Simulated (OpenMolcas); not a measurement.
Multiconfigurational calculation, with input and output: Ce³⁺

System: Ce³⁺, among 6 point charges of −0.5 e at 2.84 Å, tetragonal octahedron (D4h), axial distortion 1.08, whose field is part of the energies.
Method: state-averaged CASSCF, active space 1 electron in the shell 4f, basis ANO-RCC-VDZP, DKH2 scalar Hamiltonian, spin-orbit coupling by RASSI with atomic mean-field integrals (OpenMolcas).

Summary:

| quantity | value |
| --- | --- |
| outcome | converged |
| energy of the lowest spin-free term | −8853.68502 hartree |
| energy of the lowest spin-orbit level | −8853.69115 hartree |
| largest spread among components of a term | 0.0 cm⁻¹ |
| hardware | 1 thread of Arm Neoverse V1, 24 GiB of memory available, shared host |
| wall time | 2.1 s |

Remarks:

To bear in mind: point charges have no covalency.

Input file:
```
&GATEWAY
Coord
1

Ce 0.0 0.0 0.0
Basis=ANO-RCC-VDZP
Group=XYZ
NoMove
AngMom=0.0 0.0 0.0
AMFI
XField
3 Angstrom 0
2.840000 0.000000 0.000000 -0.500000
0.000000 2.840000 0.000000 -0.500000
0.000000 0.000000 3.067200 -0.500000
&SEWARD
&RASSCF
FileOrb=start.orb
Symmetry=2
Spin=2
nActEl=1 0 0
Inactive=15 12
Ras2=0 7
CIRoot=7 7 1
SDav=7
CIMx=300
Iter=120 100
PrWF=0.3
OrbListing=Nothing
MaxOrb=0
>>> COPY $Project.JobIph JOB001
&RASSI
NrOfJobIphs=1 7
1 2 3 4 5 6 7
IphNames
JOB001
EJob
SpinOrbit
DIPRint=1.0
SOCoupling=1000.0
Subsets=2
Property=9
'ANGMOM' 1 'ANGMOM' 2 'ANGMOM' 3 'MLTPL  1' 1 'MLTPL  1' 2 'MLTPL  1' 3
'AMFI' 1 'AMFI' 2 'AMFI' 3
SOProperty=3
'ANGMOM' 1 'ANGMOM' 2 'ANGMOM' 3
```

The file start.orb holds starting orbitals from an earlier step. A driver script formed the levels outside the program, from RASSI's spin-orbit matrix and the active-space energies, averaged over the components of each term or state.

Launched with:
```bash
OMP_NUM_THREADS=1 MOLCAS_MEM=2252 MOLCAS_PROJECT=a pymolcas a.inp > a.log  # once for each step of the input, in one work folder
```

Log (extracts):
```
--- SEWARD ---
Basis set label: CE.ANO-RCC...7S6P4D2F1G.

      Electronic valence basis set:
      ------------------
      Associated Effective Charge  58.000000 au
      Associated Actual Charge     58.000000 au
      Nuclear Model: Point charge

      Shell  nPrim  nBasis  Cartesian Spherical Contaminant
         s      25       7        X
         p      22       6        X
         d      15       4                 X
         f      11       2                 X
         g       4       1                 X
                  Relativistic Douglas-Kroll-Hess integrals:
                    - DKH order of Hamiltonian: 2
                    - DKH order of Properties : 0
                  Atomic mean-field integrals
--- RASSCF ---
Wave function specifications:
      -----------------------------

      Number of closed shell electrons          54
      Number of electrons in active shells       1
      Max number of holes in RAS1 space          0
      Max nr of electrons in RAS3 space          0
      Number of inactive orbitals               27
      Number of active orbitals                  7
      Number of secondary orbitals              34
      Spin quantum number                      0.5
      State symmetry                             2
Orbital specifications:
      -----------------------

      Symmetry species                           1   2
                                                ag  au
      Frozen orbitals                            0   0
      Inactive orbitals                         15  12
      Active orbitals                            0   7
      RAS1 orbitals                              0   0
      RAS2 orbitals                              0   7
      RAS3 orbitals                              0   0
      Secondary orbitals                        21  13
      Deleted orbitals                           0   0
      Number of basis functions                 36  32
      Number of CSFs                             7
      Number of root(s) required                 7
      Iter CI   SX   CI       RASSCF       Energy    max ROT     max BLB   max BLB  Level Ln srch  Step   QN
          iter iter root      energy       change     param      element    value   shift minimum  type update
 Nr of preliminary CI iterations:   1
      Total energies have been shifted. Add                -8000.00 au
        1   1    5    0  -853.66322592    0.00E+00  -6.94E-02   11  21 2  9.63E-02*  0.36   0.00    SX    NO
        2   1    5    0  -853.68336539   -2.01E-02*  1.14E-02   10  23 1  2.80E-02*  0.47   0.00    SX    NO
        3   1    5    0  -853.68444929   -1.08E-03*  2.23E-03   11  21 2  8.32E-03*  0.45   0.00    SX    NO
        4   1    4    0  -853.68453303   -8.37E-05*  7.12E-04   11  21 2  2.47E-03*  0.46   0.00    SX    NO
        5   1    4    0  -853.68454161   -8.58E-06* -3.01E-04   11  21 2  9.47E-04*  0.46   1.42    LS   YES
        6   1    4    0  -853.68454245   -8.34E-07* -1.86E-04   12  25 1 -4.67E-04*  0.46   1.00    QN   YES
        7   1    4    0  -853.68454277   -3.23E-07*  1.96E-05   12  25 2  4.93E-05   0.46   0.93    QN   YES
        8   1    3    0  -853.68454278   -7.93E-09  -1.46E-05   11  13 2 -2.76E-05   0.46   1.54    QN   YES
      Convergence after  8 iterations
        9   1    3    0  -853.68454278   -2.12E-09  -1.46E-05   10  19 2  6.15E-06   0.46   1.54    QN   YES
      Natural orbitals and occupation numbers for root  1
      sym 2:  -0.000000   1.000000  -0.000000   0.000000  -0.000000  -0.000000   0.000000
      Natural orbitals and occupation numbers for root  2
      sym 2:   0.000000   0.000000   0.000000   0.000000  -0.000000  -0.000000   1.000000
      Natural orbitals and occupation numbers for root  3
      sym 2:   0.000000   0.000000   1.000000  -0.000000  -0.000000   0.000000  -0.000000
::    RASSCF root number  1 Total energy:  -8853.68502108
::    RASSCF root number  2 Total energy:  -8853.68476997
::    RASSCF root number  3 Total energy:  -8853.68476997
::    RASSCF root number  4 Total energy:  -8853.68461489
::    RASSCF root number  5 Total energy:  -8853.68457942
::    RASSCF root number  6 Total energy:  -8853.68402206
::    RASSCF root number  7 Total energy:  -8853.68402206
--- RASSI ---
SPIN-FREE ENERGIES:
  (Shifted by EMIN (a.u.) =      -8853.6850210782)

 SF State       Relative EMIN(au)   Rel lowest level(eV)    D:o, cm**(-1)      L_eff

     1             0.0000000000        0.0000000000              0.0000         3.0
     2             0.0002511061        0.0068329450             55.1114         3.0
     3             0.0002511061        0.0068329450             55.1114         3.0
     4             0.0004061836        0.0110528180             89.1470         3.0
     5             0.0004416578        0.0120181215             96.9327         3.0
     6             0.0009990183        0.0271846741            219.2592         3.0
     7             0.0009990183        0.0271846741            219.2592         3.0
     Dipole printing threshold changed to   1.00000000E+00
Eigenvalues of complex Hamiltonian:
   -----------------------------------
  (Shifted by EMIN (a.u.) =      -8853.6850210782)

 SO State       Relative EMIN(au)   Rel lowest level(eV)    D:o, cm**(-1)     J-value

     1            -0.0061273706        0.0000000000              0.0000         2.0
     2            -0.0061273706        0.0000000000              0.0000         2.0
     3            -0.0059549816        0.0046909453             37.8350         2.5
     4            -0.0059549816        0.0046909453             37.8350         2.5
     5            -0.0054589374        0.0181889949            146.7041         1.2
     6            -0.0054589374        0.0181889949            146.7041         1.2
     7             0.0048652011        0.2991231165           2412.5906         3.0
     8             0.0048652011        0.2991231165           2412.5906         3.0
     9             0.0050966345        0.3054207399           2463.3844         3.4
    10             0.0050966345        0.3054207399           2463.3844         3.4
    11             0.0052114374        0.3085446846           2488.5807         2.9
    12             0.0052114374        0.3085446846           2488.5807         2.9
    13             0.0057161069        0.3222774415           2599.3429         1.6
    14             0.0057161069        0.3222774415           2599.3429         1.6
Weights of the five most important spin-orbit-free states for each spin-orbit state.

 SO State  Total energy (au)           Spin-free states, spin, and weights
 -------------------------------------------------------------------------------------------------------
    1        -0.006127       1 0.5  0.4322    4 0.5  0.2486    2 0.5  0.1570    3 0.5  0.1570    6 0.5  0.0026
    2        -0.006127       1 0.5  0.4322    4 0.5  0.2486    2 0.5  0.1570    3 0.5  0.1570    6 0.5  0.0026
    3        -0.005955       5 0.5  0.4227    3 0.5  0.2668    2 0.5  0.2668    7 0.5  0.0219    6 0.5  0.0219
    4        -0.005955       5 0.5  0.4227    3 0.5  0.2668    2 0.5  0.2668    7 0.5  0.0219    6 0.5  0.0219
    5        -0.005459       6 0.5  0.3917    7 0.5  0.3917    4 0.5  0.1852    1 0.5  0.0127    2 0.5  0.0094
    6        -0.005459       6 0.5  0.3917    7 0.5  0.3917    4 0.5  0.1852    1 0.5  0.0127    2 0.5  0.0094
    7         0.004865       1 0.5  0.5082    3 0.5  0.2293    2 0.5  0.2293    4 0.5  0.0285    7 0.5  0.0023
    8         0.004865       1 0.5  0.5082    3 0.5  0.2293    2 0.5  0.2293    4 0.5  0.0285    7 0.5  0.0023
    9         0.005097       5 0.5  0.5498    2 0.5  0.2245    3 0.5  0.2245    6 0.5  0.0006    7 0.5  0.0006
   10         0.005097       5 0.5  0.5498    2 0.5  0.2245    3 0.5  0.2245    6 0.5  0.0006    7 0.5  0.0006
   11         0.005211       4 0.5  0.5376    3 0.5  0.1043    2 0.5  0.1043    7 0.5  0.1034    6 0.5  0.1034
   12         0.005211       4 0.5  0.5376    3 0.5  0.1043    2 0.5  0.1043    7 0.5  0.1034    6 0.5  0.1034
```

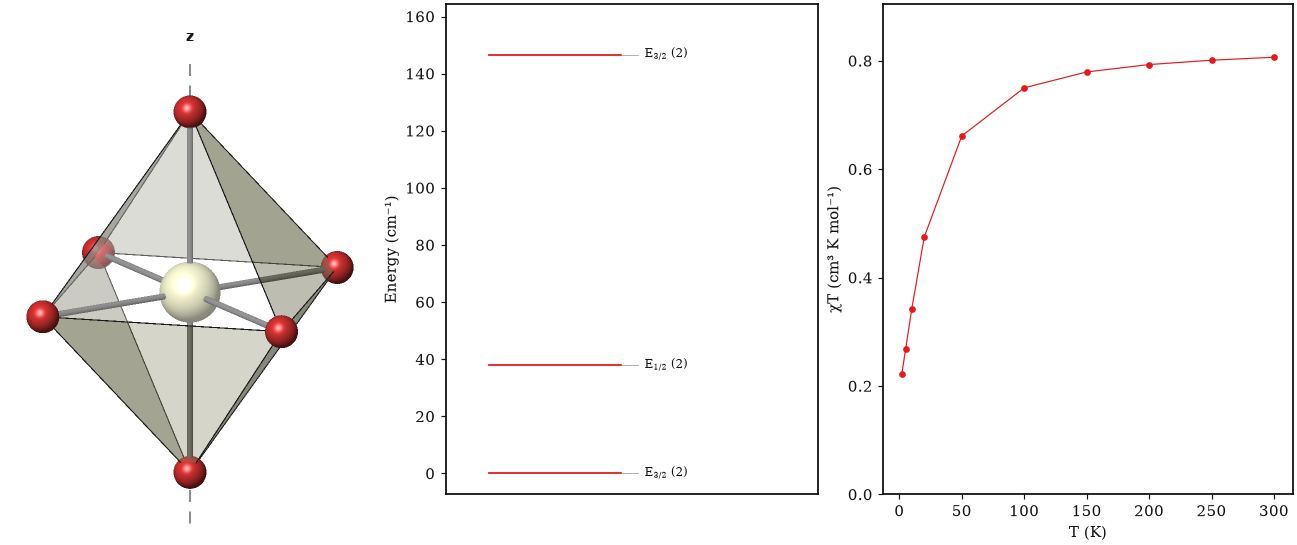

**Figure 1.** Ce³⁺ (4f) among 6 point charges of −0.5 e at 2.84 Å, arranged as: tetragonal octahedron (D4h), axial distortion 1.08, with its levels and susceptibility. Labels give the representation in O, Td, D4 or D3 as the site allows (double group for half-integer spin) where it could be assigned and, in brackets, the degeneracy; spin-free states, where drawn, share the zero of the spin-orbit levels. Powder susceptibility by Van Vleck's formula. The ground level is E₃/₂, a Kramers doublet, 100 % from states of spin multiplicity 2, effective J = 2.50, with |mJ| = 3/2 the largest share (93 %). Its principal g values are 0.93, 0.93 and 2.10, easy-axis. The next level lies at 38 cm⁻¹ (E₁/₂). The lowest J multiplet spreads over 147 cm⁻¹. χT is 0.223 cm³ K mol⁻¹ at 2 K and 0.807 at 300 K, an effective moment of 2.54 μB.
